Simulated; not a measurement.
# Al₂ (singlet): inputs that go wrong at distance Al1–Al2 = 5.735 Å

2 inputs are run for Al₂ (singlet) as typed; the log has to tell whether the result can be used and what must change.

Method: the settings change from run to run; program: unnamed code, Gaussian basis.

## Step 1: What is computed

The geometry derives from a PBE0/def2-TZVP stationary point (not a proven minimum). One bond is set to the value named and the two fragments are kept rigid.

2 atoms, charge 0, spin multiplicity 1.

Atoms are counted from 1 here; the program's logs count them from 0.

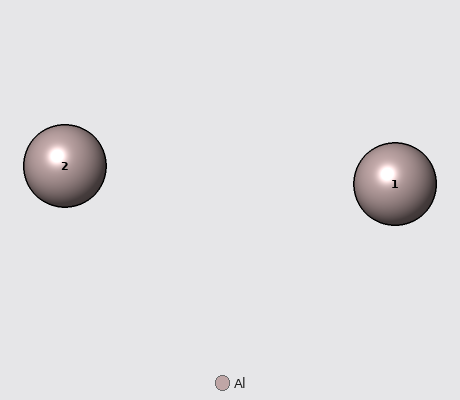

The structure; aluminium light grey; atoms are numbered from 1 in the order of the file.

## Step 2: Try 1

in.yaml

```yaml
crystal:
  periodic: [false, false, false]
  atoms:
    - {symbol: Al, position_ang: [0.000000, 0.000000, 0.000000]}
    - {symbol: Al, position_ang: [0.000000, 0.000000, 5.735000]}
basis:
  gaussian: {orbitals: STO-3G}
correlation: {active_space: {ras: {orbitals: [3, 0, 5], electrons: 6, max_holes: 3, max_particles: 3}, fixed_orbitals: true}}
accuracy: high
symmetry: c1
```

The run is started by

```sh
$ dft run in.yaml --threads 1 --pin off --events-out ev --progress --plain --max-ram 2393MiB
```

The log of the run:

```text
Error: YAML parse error: error: line 10 column 1: unknown field `symmetry`, expected one of crystal, accuracy, basis, kpoints, hamiltonian, magnetization, projection, total_charge, correlation, batch, efield, external_charges, scf, relax, neb, saddle, md, ramp, phonons, dielectric, real_time, elastic, magnetic_configurations, gw, evaluate, workflow, output, checkpoint, execution
  --> <input>:10:1
   |
 8 | correlation: {active_space: {ras: {orbitals: [3, 0, 5], electrons…
 9 | accuracy: high
10 | symmetry: c1
   | ^ unknown field `symmetry`, expected one of crystal, accuracy, basis, kpoints, hamiltonian, magnetization, projection, total_charge, correlation, batch, efield, external_charges, scf, relax, neb, saddle, md, ramp, phonons, dielectric, real_time, elastic, magnetic_configurations, gw, evaluate, workflow, output, checkpoint, execution
```

Wall time 0.03 s (1 thread of Arm Neoverse V1, shared host).

**Diagnosis.** The run was refused. The input holds a key that the program doesn't read here. Cure: remove it or spell it as the reference does.

## Step 3: Try 2

in.yaml

```yaml
crystal:
  periodic: [false, false, false]
  atoms:
    - {symbol: Al, position_ang: [0.000000, 0.000000, 0.000000]}
    - {symbol: Al, position_ang: [0.000000, 0.000000, 5.735000]}
basis:
  gaussian: {orbitals: def2-TZVPP}
magnetization: {spin_polarized: false}
correlation: {method: ccsdtq, electrons: all}
```

Same command.

The log of the run:

```text
Functional definition: HF
  name "HF"
  cite "Fock, Z. Phys. 61, 126 (1930) doi:10.1007/BF01340294"
  parent pbe
  exchange = exact_x
  correlation = 0
815 factors; integrals over basis functions are off by at most 1.1e-7 eV
mean field evaluation 1: about -13161.4686 eV, gradient 3.1e0 eV
mean field evaluation 2: about -13161.4604 eV, gradient 3.0e0 eV
mean field evaluation 4: about -13161.5599 eV, gradient 4.4e-1 eV
mean field evaluation 8: about -13161.5612 eV, gradient 3.5e-4 eV
mean field evaluation 16: about -13160.6586 eV, gradient 5.1e0 eV
mean field evaluation 32: about -13160.5306 eV, gradient 1.1e-3 eV
mean field evaluation 64: about -13161.5407 eV, gradient 1.4e0 eV
mean field evaluation 96: about -13160.5447 eV, gradient 3.5e-2 eV
mean field evaluation 128: about -13160.5306 eV, gradient 6.2e-4 eV
mean field evaluation 160: about -13160.8636 eV, gradient 6.4e-4 eV
mean field evaluation 192: about -13160.0670 eV, gradient 6.4e-4 eV
mean field evaluation 224: about -13160.5306 eV, gradient 5.1e-4 eV
mean field evaluation 256: about -13161.5612 eV, gradient 1.1e-3 eV
mean field evaluation 288: about -13160.5306 eV, gradient 3.1e-4 eV
mean field -13161.56124002 eV, -483.6784543441 hartree, gradient 5.9e-6 eV, S^2 0.000000; 13 other end points of the search recorded, 0 dependent functions left out; unrestricted orbitals would lower it
mean field evaluation 320: about -13163.4927 eV, gradient 1.8e-2 eV
mean field evaluation 352: about -13161.5612 eV, gradient 4.2e-6 eV
mean field evaluation 384: about -13163.4872 eV, gradient 2.0e-1 eV
mean field evaluation 416: about -13163.4926 eV, gradient 5.9e-2 eV
mean field evaluation 448: about -13163.4944 eV, gradient 8.9e-2 eV
mean field evaluation 480: about -13160.7552 eV, gradient 7.1e0 eV
mean field evaluation 512: about -13163.4915 eV, gradient 1.6e-1 eV
mean field evaluation 544: about -13162.6781 eV, gradient 4.0e0 eV
mean field evaluation 576: about -13163.4831 eV, gradient 6.0e-1 eV
mean field evaluation 608: about -13163.4957 eV, gradient 9.8e-3 eV
mean field evaluation 640: about -13160.4842 eV, gradient 1.9e0 eV
mean field evaluation 672: about -13160.7066 eV, gradient 6.8e-2 eV
mean field evaluation 704: about -13161.1323 eV, gradient 1.8e0 eV
mean field evaluation 736: about -13161.5393 eV, gradient 4.6e-1 eV
determinant -13161.56124002 eV, -483.6784543441 hartree, with singles and doubles -13174.15632572 eV, -484.1413152064 hartree
determinant -13160.86355572 eV, -483.6528149190 hartree, with singles and doubles -13173.70564265 eV, -484.1247529089 hartree
determinant -13160.53055997 eV, -483.6405775508 hartree, with singles and doubles -13173.55771608 eV, -484.1193167078 hartree
determinant -13160.06704965 eV, -483.6235438608 hartree, with singles and doubles -13173.29845752 eV, -484.1097891315 hartree
determinant -13161.56124002 eV, -483.6784543441 hartree, with singles and doubles -13174.18311095 eV, -484.1422995453 hartree
determinant -13160.86355572 eV, -483.6528149190 hartree, with singles and doubles -13174.03656581 eV, -484.1369141106 hartree
unrestricted determinant -13163.49565349 eV, -483.7495427278 hartree, S^2 1.0402
reference -13161.56124002 eV, -483.6784543441 hartree; 13, 13 occupied and 71, 71 virtual orbitals, 815 factors
Error: with its amplitudes the run needs 216.55 GiB of memory by its plan, which may be too low or too high, and 2.33 GiB are given
refused for memory
```

Wall time 50 s (1 thread of Arm Neoverse V1, shared host); peak memory 1.9 GiB.

**Diagnosis.** The run was refused for memory. The method is too large for the memory allowed. To mend it, freeze cores, shrink the basis or take a lower level.

## Step 4: Summary

```csv
try,level,ended,cause,time
1,CISDT/STO-3G,refused,the input holds a key that the program doesn't read here,0.03 s
2,CCSDTQ on RHF/def2-TZVPP,out of memory,the method is too large for the memory allowed,50 s
```

1 refused, 1 out of memory.
